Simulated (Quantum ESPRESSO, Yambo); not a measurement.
# Excitons of CdTe (F-43m): kernels and approximations, part 4 of 4

Aim: follow the lowest exciton of CdTe (F-43m) as the mesh is refined.

Quantum ESPRESSO 7.5 and Yambo 5.3.0; PBE and many-body steps on it, plane waves. Known limits of the many-body steps: not at the basis limit; no spin-orbit coupling; coarse k mesh; bindings not settled in the k mesh.

So far. Step 17 (Empty states on the mesh, 10×10×10 mesh, 37 bands): On this mesh the gap is 0.770 eV. Step 19 (k mesh (10×10×10)): The lowest state lies at 1.432 eV, 0.101 eV under the direct gap.

### 20. Triplet (no exchange term)

Level of this step: Bethe-Salpeter equation on PBE with a scissors shift, plane waves, norm-conserving pseudopotentials (Yambo).

Input file bse13.in:

```
optics
bss
bse
em1s
dipoles
rim_cut
RandQpts= 1000000
RandGvec= 1 RL
Chimod= "HARTREE"
BSKmod= "SEX"
BSEmod= "resonant"
BSSmod= "d"
BSENGexx= 1 RL
BSENGBlk= 4 Ry
% BSEQptR
 1 | 1 |
%
% BSEBands
 20 | 23 |
%
% BEnRange
 0 | 4 | eV
%
% BDmRange
 0.1 | 0.1 | eV
%
BEnSteps= 81
% BLongDir
 1 | 0 | 0 |
%
% BndsRnXs
 14 | 37 |
%
NGsBlkXs= 4 Ry
% LongDrXs
 1 | 1 | 1 |
%
% KfnQP_E
 0.762 | 1.0 | 1.0 |
%
WRbsWF
FFTGvecs= 42 Ry
```

On the command line:

```bash
$ OMP_NUM_THREADS=1 mpirun -n 4 yambo -F bse13.in -J bse13,bse12_W -C bse13 > bse13.log
```

Output:

```text
 Yambo, version 5.3.0

 [02] CORE Variables Setup
 =========================

  [... cell, symmetries and grids as in the set-up ...]

  [02.05] Energies & Occupations
  ==============================

  [X] === General ===
  [X] Electronic Temperature                        :  0.000000  0.000000 [eV K]
  [X] Bosonic    Temperature                        :  0.000000  0.000000 [eV K]
  [X] Finite Temperature mode                       : no
  [X] El. density                                   :  0.64683E+24 [cm-3]
[...]
[06] Dipoles
 ============

  [06.01] Setup: observables and procedures
  =========================================

  [WARNING] [r,Vnl^pseudo] included in position and velocity dipoles.

  [WARNING] In case H contains other non local terms, these are neglected

 [07] Static Dielectric Matrix
 =============================

    [08.01.05.02] Main kernel loop
    ==============================

    [08.01.05.03] Wave-Function Phases
    ==================================

    [BSE] WF phases found       :  81.82624 [o/o]

   [08.01.06] BSE solver(s) @q1
   ============================

   [08.01.07] Diago Solver @q1
   ===========================

 [11] Game Over & Game summary
```

The lowest triplet lies at 1.431 eV; without spin-orbit coupling triplets are dark, so no spectrum is read.

### 21. Spectrum in a wider window

Input file bse14.in:

```
optics
bss
bse
em1s
dipoles
rim_cut
RandQpts= 1000000
RandGvec= 1 RL
Chimod= "HARTREE"
BSKmod= "SEX"
BSEmod= "resonant"
BSSmod= "h"
BSENGexx= 20 Ry
BSENGBlk= 4 Ry
% BSEQptR
 1 | 1 |
%
% BSEBands
 20 | 27 |
%
% BEnRange
 0 | 7 | eV
%
% BDmRange
 0.1 | 0.1 | eV
%
BEnSteps= 141
% BLongDir
 1 | 0 | 0 |
%
% BndsRnXs
 14 | 37 |
%
NGsBlkXs= 4 Ry
% LongDrXs
 1 | 1 | 1 |
%
% KfnQP_E
 0.762 | 1.0 | 1.0 |
%
BSHayTrs= -0.02
FFTGvecs= 42 Ry
```

On the command line:

```bash
$ OMP_NUM_THREADS=1 mpirun -n 4 yambo -F bse14.in -J bse14,bse12_W -C bse14 > bse14.log
```

Output:

```text
 Yambo, version 5.3.0

 [02] CORE Variables Setup
 =========================

  [... cell, symmetries and grids as in the set-up ...]

  [02.05] Energies & Occupations
  ==============================

  [X] === General ===
  [X] Electronic Temperature                        :  0.000000  0.000000 [eV K]
  [X] Bosonic    Temperature                        :  0.000000  0.000000 [eV K]
  [X] Finite Temperature mode                       : no
  [X] El. density                                   :  0.64683E+24 [cm-3]
[...]
============================

   [08.01.07] Haydock Solver in the optics basis @q1 using the hermitian scheme
   ============================================================================

   Accuracy (requested)      : -0.020000 [o/o]

   [WARNING] [EPS_extend] Possible inaccuracy in the EPS prolungation

   [WARNING] [EPS_extend] Possible inaccuracy in the EPS prolungation

   [WARNING] [EPS_extend] Possible inaccuracy in the EPS prolungation

[...]
[WARNING] [EPS_extend] Possible inaccuracy in the EPS prolungation

   [WARNING] [EPS_extend] Possible inaccuracy in the EPS prolungation
   Iterations                :  132

 [11] Game Over & Game summary
```

This step gave:

```
transitions in the window           : 15000
direct gap of the transition levels : 1.532 eV
```

### 22. The runs together

```csv
run,mesh,transitions,broadening (eV),direct gap (eV),lowest state (eV),binding (eV),mesh cell's term (eV),tallest peak (eV),height
excitons,4×4×4,192,0.1,1.532,1.448,0.085,0.102,1.45,71.9
triplet (no exchange term),4×4×4,192,0.1,1.532,1.433,0.099,0.102,-,-
k mesh (6×6×6),6×6×6,648,0.1,1.532,1.418,0.114,0.133,1.40,20.9
triplet (no exchange term),6×6×6,648,0.1,1.532,1.414,0.119,0.133,-,-
k mesh (8×8×8),8×8×8,1536,0.1,1.532,1.420,0.113,0.130,3.05,18.4
triplet (no exchange term),8×8×8,1536,0.1,1.532,1.418,0.115,0.130,-,-
k mesh (10×10×10),10×10×10,3000,0.1,1.532,1.432,0.101,0.116,3.15,14.3
triplet (no exchange term),10×10×10,3000,0.1,1.532,1.431,0.102,0.116,-,-
spectrum in a wider window,10×10×10,15000,0.1,1.532,-,-,-,3.15,16.1
```

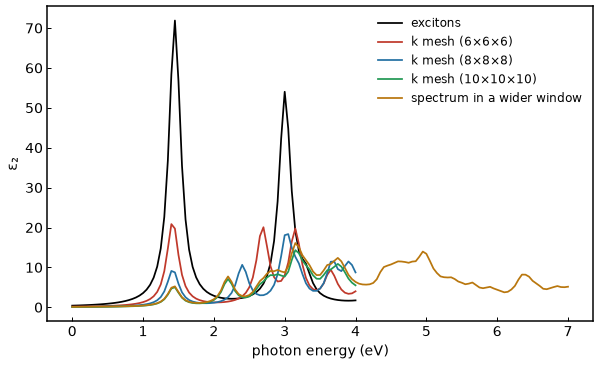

The spectra of the runs.

### 23. What came out

```
excitons                   : lowest state 1.448 eV (not settled in the k mesh)
triplet (no exchange term) : lowest state 1.433 eV (not settled in the k mesh)
k mesh (6×6×6)             : lowest state 1.418 eV (not settled in the k mesh)
triplet (no exchange term) : lowest state 1.414 eV (not settled in the k mesh)
k mesh (8×8×8)             : lowest state 1.420 eV (not settled in the k mesh)
triplet (no exchange term) : lowest state 1.418 eV (not settled in the k mesh)
k mesh (10×10×10)          : lowest state 1.432 eV (not settled in the k mesh)
triplet (no exchange term) : lowest state 1.431 eV (not settled in the k mesh)
spectrum in a wider window : tallest peak 3.1 eV
```

On the 4×4×4 mesh the lowest exciton lies at 1.448 eV, 0.085 eV below the direct gap; one cell of the mesh carries a screened Coulomb term of 0.10 eV, so this binding is not shown settled. Between the two densest meshes the binding falls by 0.82 of the fall in the mesh cell's term (the screened Coulomb energy of a charge repeated on the supercell that the mesh stands for). The binding is still 0.9 times that term, so the mesh does not resolve the exciton and no limit can be drawn. Triplet (no exchange term), against «excitons (4×4×4)»: the lowest state moves by −0.015 eV (keys changed: BSENGexx). Triplets are dark. k mesh (6×6×6), against «excitons (4×4×4)»: the lowest state moves by −0.029 eV. Triplet (no exchange term), against «k mesh (6×6×6)»: the lowest state stays within 0.01 eV (keys changed: BSENGexx). Triplets are dark. k mesh (8×8×8), against «k mesh (6×6×6)»: the lowest state stays within 0.01 eV. Triplet (no exchange term), against «k mesh (8×8×8)»: the lowest state stays within 0.01 eV (keys changed: BSENGexx). Triplets are dark. k mesh (10×10×10), against «k mesh (8×8×8)»: the lowest state moves by +0.012 eV. Triplet (no exchange term), against «k mesh (10×10×10)»: the lowest state stays within 0.01 eV (keys changed: BSENGexx). Triplets are dark. Spectrum in a wider window, against «k mesh (10×10×10)»: the tallest peak stays (keys changed: BSEBands, BSSmod, BSHayTrs, BEnRange, BEnSteps and the band window). A rigid shift treats all transitions alike. In the G0W0 table the openings from the upper filled bands to the empty bands at the same k run from +0.66 to +0.76 eV (median +0.71), where the shift is +0.76 eV, so peaks stand off by such differences. Lines within a few meV of each other can be one level split by numerical noise, or distinct levels. Screening is static and electronic alone, and only transitions inside the band window count. The many-body steps are scalar-relativistic: spin-orbit coupling is not in them.

[Paths, hosts, dates, memory and timing lines, banners, echoed tables and standing remarks are left out of the program output.]

[Logs are printed without paths, hosts, clocks, repeated set-up lines and the standing remarks that a program may print on its own settings, such as how far it seeks lower states.]

[Runs of the session that timed out or met a known fault of the program may be left out.]

[Hosts, paths, dates, database ids (printed as entryN), source tags and the programs' standing remarks are cut or masked in the printed files.]
